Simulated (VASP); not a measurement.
# The band structure of Cd

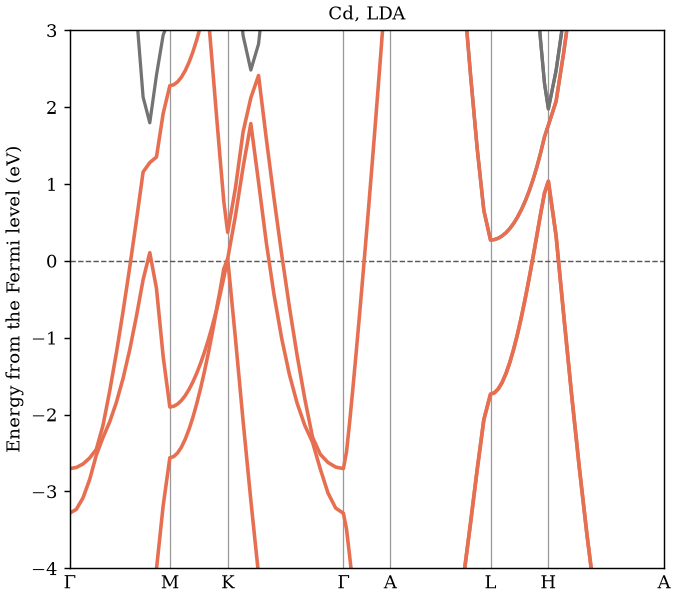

Cadmium (Cd) in the hexagonal space group P6₃/mmc; a = 2.916 Å and c = 5.395 Å. The bands below were calculated in VASP with the LDA functional (10 × 10 × 5 k-points). Zero is the Fermi level.

Three bands cross the Fermi level on these lines, so there is no gap. The lowest of them runs from −8.50 eV between A and Γ (about 27 % of the way from A) to 1.04 eV at H. Another, higher up, runs from −7.76 eV at A to 1.79 eV between K and Γ (about 20 % of the way from K). The run leaves out spin–orbit coupling, which splits some of these bands by up to a few tenths of an eV.

Cost of the run (VASP, SCF and bands, LDA, Cd, 2 atoms, k-mesh 10×10×5, cutoff 400 eV): 28 s of wall time on 2 MPI ranks of AMD EPYC 7R43 (Zen 3), shared host.
